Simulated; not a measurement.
# Charge state 0 of Br_P in BP (F-43m), part 2 of 2

Wanted: the geometry of Br_P at charge 0 in BP (F-43m), and the states that it brings. We take a cell of 54 host atoms with 1 P taken out and 1 Br put in.

Plane-wave PAW DFT, r2SCAN; relaxation and single points of a defect supercell.

So far: Starting point; Relaxation, r2SCAN.

## Step 3: Single point on the relaxed structure

Level of this step: plane-wave PAW DFT, r2SCAN; single point of a neutral defect supercell on the structure relaxed with r2SCAN; PAW set soft_1.

This run also reports how far each state near the gap is spread.

Contents of q0.point/input.yaml:

```yaml
crystal:
  checkpoint: "../q0.relax.run"
  host: checkpoint
basis:
  ecutwfc: 500
  xc_grid: 2
hamiltonian:
  xc: r2scan
  pseudopotentials: { kind: paw, paw: { folder: soft_1 } }
kpoints:
  mp_grid: { grid: [2, 2, 2], shift: [0.5, 0.5, 0.5] }
scf:
  occupations: { method: fixed }
  max_iter: 100
output:
  forces: true
  eigenvalues: true
  charged_corrections:
    epsilon: 9.31
    static_epsilon: 9.42
    defect_position: [0.25, 0.583333, 0.583333]
  eigenstates: { localisation: true }
  populations: true
  band_densities: [{ bands: [v1, v1] }, { bands: [c1, c1] }]
  write_density: true
  write_potential: true
  volumetric_format: npy
checkpoint:
  read: "../q0.relax.run"
  write: "../q0.point.run"
  compress: false
  write_wavefunctions: false
  write_every: 100000
```

The run is started by

```bash
$ dft run input.yaml --threads 4 --pin off --max-ram 7536MiB --backend cpu --events-out ev --progress --plain --runs-dir out
```

Numbers of over 12 decimals in the logs are rounded to 6 here.

Log:

```text
[...]
crystal.checkpoint: the structure is that of <dir>, a `relax` run, at its step 7: its result, under r2scan at a charge of 0 e; 54 atoms read, 0 with a starting moment; crystal.structure_sha256 for this input is
[...]
Crystal: 54 atoms, lattice volume = 630.129 Å³
Basis set: ecut = 500 eV, 16049 PW (Γ), exchange–correlation on 144×144×144 points (8 copies of the dense FFT grid, shifted against one another)
Bands: 163, of which v1, the nominal top of the filled ones, is band 109 counted from 1 (108 counted from 0)
Symmetry: 1 space group operations
[...]
k-points: 4 of 8 (time reversal used)
[...]
SCF iter   1: F=—  HF=-26778.423750 eV  |F-HF|=—  |Δ(HF+E_count)|=         —  Δρ=7.28e-7  dr2=2.61e-9  dr2_τ=5.70e-11  ethr=3.81e-12  ⟨swp⟩=3.0  Hψ=1528  notcnv=0
[...]
SCF iter   2: F=-26778.423750 eV  HF=-26778.423750 eV  |F-HF|=5.68e-10  |Δ(HF+E_count)|=  9.35e-10  Δρ=4.52e-7  dr2=1.01e-9  dr2_τ=1.74e-11  ethr=1.20e-12  ⟨swp⟩=8.0  Hψ=3031  notcnv=0
SCF 1 converged in 2 iterations: F = -26778.423750 eV  dr2 = 1.01e-9
[...]
SCF converged after 2 iterations
Free energy (F): -26778.423750 eV
[...]
Internal energy: -26778.423750 eV  (E = F + TS)
E sigma→0 (E₀):  -26778.423750 eV
Fermi energy:    10.694336 eV
[...]
--- Forces (eV/Å), atoms counted from 1 ---
  atom   1  B      0.00054187     0.00148193     0.00016522
  atom   2  P      0.00017475    -0.00309666     0.00069484
  [... 7 atoms left out ...]
  atom  10  Br     0.00408414     0.00145390     0.01931716
  [... 1 atom left out ...]
  atom  12  P     -0.00082002    -0.00059464    -0.00550629
  [... 3 atoms left out ...]
  atom  16  P      0.00129313     0.00001206     0.00094052
  atom  17  B      0.01504216    -0.00143687    -0.00321536
  [... 10 atoms left out ...]
  atom  28  P     -0.00065664     0.00066081     0.00149953
  atom  29  B     -0.00265837     0.01617336    -0.00679003
  [... 3 atoms left out ...]
  atom  33  B      0.00729583     0.00656039     0.00232944
  [... 1 atom left out ...]
  atom  35  B     -0.00489895    -0.00626658    -0.00655292
  [... 12 atoms left out ...]
  atom  48  P     -0.01022056    -0.00015221     0.00242332
  [... 3 atoms left out ...]
  atom  52  P     -0.00770332     0.00066466    -0.00334236
  [... 2 atoms left out ...]
  max |Σ_I F_I| component: 2.28e-3 eV/Å
--- Band table (eV) ---
[...]
[... further k-points left out ...]
--- Löwdin populations: 54 sites ---
  site symbol       q [e]
     0      B      3.6388
     1      P      4.3010
  [... 7 atoms left out ...]
     9     Br      6.4091
  [... 1 atom left out ...]
    11      P      4.2859
  [... 3 atoms left out ...]
    15      P      4.2862
    16      B      3.5839
  [... 10 atoms left out ...]
    27      P      4.2861
    28      B      3.5838
  [... 3 atoms left out ...]
    32      B      3.5849
  [... 1 atom left out ...]
    34      B      3.5356
  [... 12 atoms left out ...]
    47      P      4.2750
  [... 3 atoms left out ...]
    51      P      4.2751
  [... 2 atoms left out ...]
  spilling = 0.009038 (of n_electrons = 218.000000)
--- Band densities, each state counted as filled ---
  window                                       electrons  max residual (eV)  cut levels
  bands: [v1, v1]                               2.000000             2.8e-9           0
  bands: [c1, c1]                               2.000000             2.0e-5           0
```

The job ended after 27 s (4 threads of Arm Neoverse V1, shared host; peak memory 2.6 GiB; 1.7 min of CPU time).

From eigenstates.tsv, first k-point; energies on the run's zero. The participation number counts the atoms that a state is spread over, of 54; bands count from 0.

| spin | band | energy (eV) | occupation | participation | largest share on | share |
| --- | --- | --- | --- | --- | --- | --- |
| both | 103 | 8.035 | 2.00 | 52.0 | B39 | 0.03 |
| both | 104 | 8.036 | 2.00 | 52.1 | B11 | 0.03 |
| both | 105 | 8.215 | 2.00 | 50.1 | B9 | 0.03 |
| both | 106 | 8.955 | 2.00 | 51.7 | B9 | 0.03 |
| both | 107 | 8.956 | 2.00 | 51.8 | B9 | 0.03 |
| both | 108 | 10.254 | 2.00 | 17.6 | B33 | 0.12 |
| both | 109 | 10.994 | 0.00 | 41.0 | B33 | 0.08 |
| both | 110 | 11.000 | 0.00 | 41.7 | B29 | 0.06 |
| both | 111 | 11.085 | 0.00 | 32.3 | B35 | 0.10 |
| both | 112 | 11.364 | 0.00 | 47.2 | B33 | 0.05 |
| both | 113 | 11.366 | 0.00 | 47.3 | B29 | 0.04 |

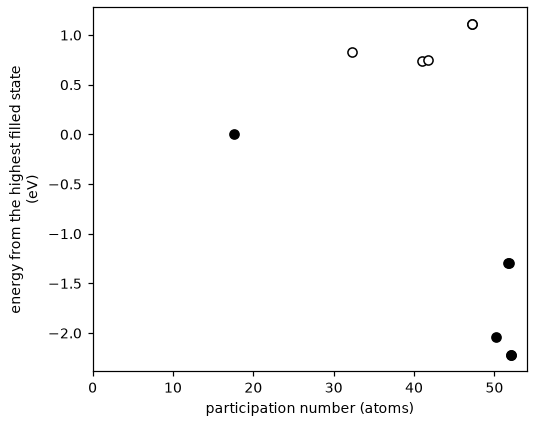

States next to the filling edge at the first k-point: energy against spread. Filled marks are occupied, open marks empty.

Under r2SCAN at the first k-point of a 2×2×2 shifted mesh, the highest filled state is spread over 18 of 54 atoms, and the lowest empty one, 0.74 eV above it, is spread over 41 of 54 atoms.

Valence electrons by atom (Löwdin), nearest atoms first, with the excess over far atoms of the same element, which can also hold differences between inequivalent host sites (the log counts sites from 0):

| atom | distance from the centre (Å) | electrons | excess |
| --- | --- | --- | --- |
| Br10 | 0.00 | 6.409 | - |
| B35 | 2.18 | 3.536 | -0.102 |
| B17 | 2.26 | 3.584 | -0.053 |
| B29 | 2.26 | 3.584 | -0.053 |
| B33 | 2.26 | 3.585 | -0.052 |
| P12 | 3.22 | 4.286 | -0.016 |
| P16 | 3.22 | 4.286 | -0.016 |
| P28 | 3.22 | 4.286 | -0.016 |

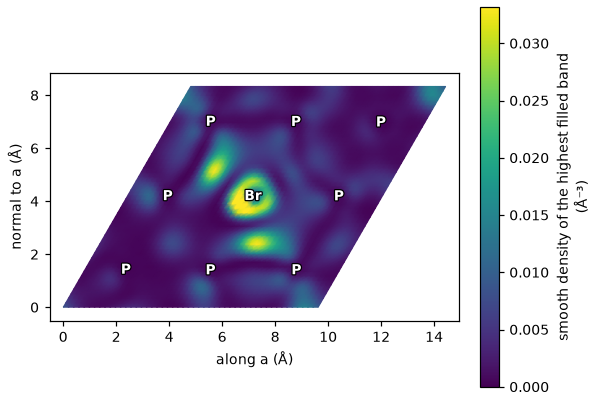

Smooth density of the highest filled band in the ac plane at fractional y = 0.583, through the centre, with atoms of P and Br within 0.45 Å of it.

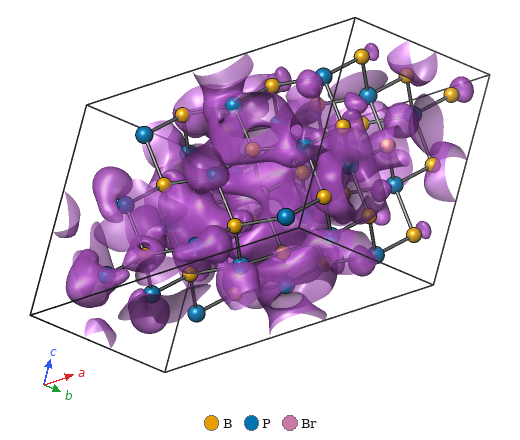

Surface of smooth density of the highest filled band = 0.0029 Å⁻³, which holds about 70 % of the integral of its size.

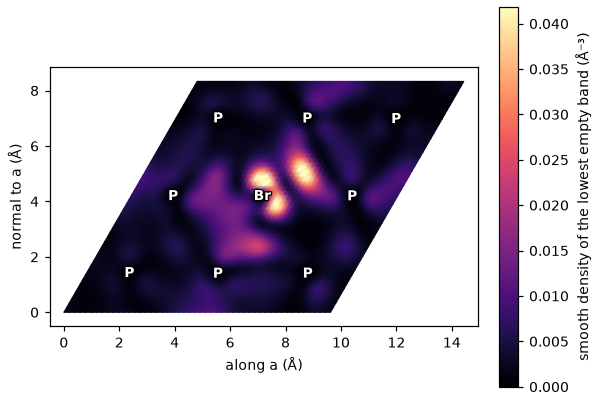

Smooth density of the lowest empty band in the ac plane at fractional y = 0.583, through the centre, with atoms of P and Br within 0.45 Å of it.

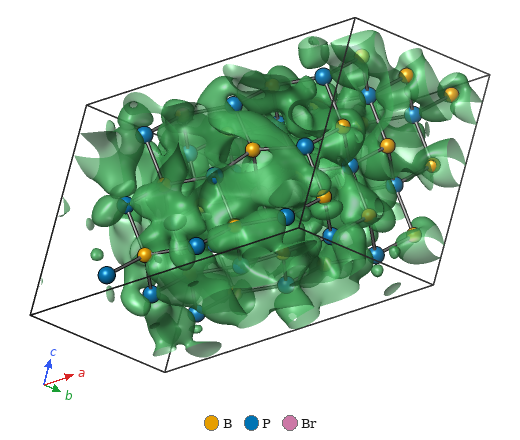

Surface of smooth density of the lowest empty band = 0.0027 Å⁻³, which holds about 70 % of the integral of its size.

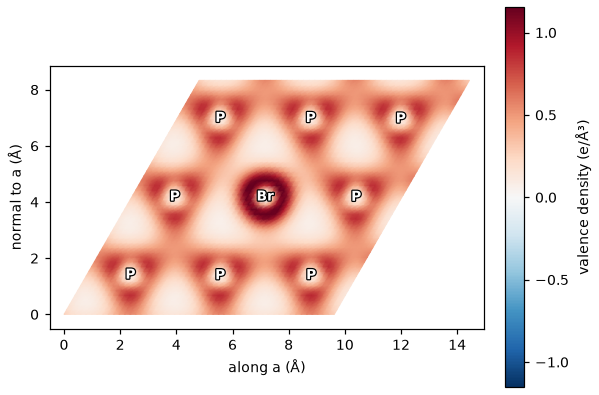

Valence density in the ac plane at fractional y = 0.583, through the centre, with atoms of P and Br within 0.45 Å of it. It is the smooth field of the valence electrons, not physical close to the nuclei.

## Step 4: Results

```yaml
charge: 0
total_moment: none, the run has no spin polarisation
energy_gained_in_the_first_finished_relaxation_of_this_state_as_set_up: 3.33 eV, from the randomly displaced start
largest_displacement_from_the_ideal_sites: 0.30 Å
neighbours_of_br10: B 2.18, B 2.26, B 2.26, B 2.27, P 3.22, P 3.22, P 3.22, P 3.23, P 3.23, P 3.23, P 3.23, P 3.23, P 3.23, P 3.24 Å
move_of_br10_off_its_site: 0.00 Å
highest_filled_state_at_the_first_k_point: spread over 18 of 54 atoms
lowest_empty_state_at_the_first_k_point: 0.74 eV above it, spread over 41 of 54 atoms
```

What this shows: At charge 0 the cell relaxes by 3.33 eV from its start (a figure that depends in part on that start) in its first finished relaxation; after the last one (r2SCAN) atoms stand up to 0.30 Å from the ideal sites; at the first k-point the highest filled state is spread over 18 of 54 atoms and the lowest empty one lies 0.74 eV above it. place-levels (r2SCAN) holds charge 0 at 0 μB (lowest) and 2 μB (0.17 eV over the lowest), and puts (+1/0) at 1.09 eV and (0/−1) at 1.58 eV (with band filling) above the valence top, with a gap of 1.41 eV. The energy fell by 3.325 eV from the randomly displaced start; against the sites as typed, B33 ends farthest off, by 0.30 Å, once the mean shift is taken out. Keep in mind: r2SCAN makes the gap too small and tends to spread out bound carriers.

[Logs are printed without paths, hosts, clocks, repeated set-up lines and the standing remarks that a program may print on its own settings, such as how far it seeks lower states.]

[Hosts, paths, dates, database ids (printed as entryN), source tags and the programs' standing remarks are cut or masked in the printed files.]

[A defect's name tells the site on which it was built; relaxed atoms can leave that site.]

[For some hosts the program warned that the k-mesh of the response run may be too coarse for force constants and the static dielectric constant; such warnings are not shown here.]
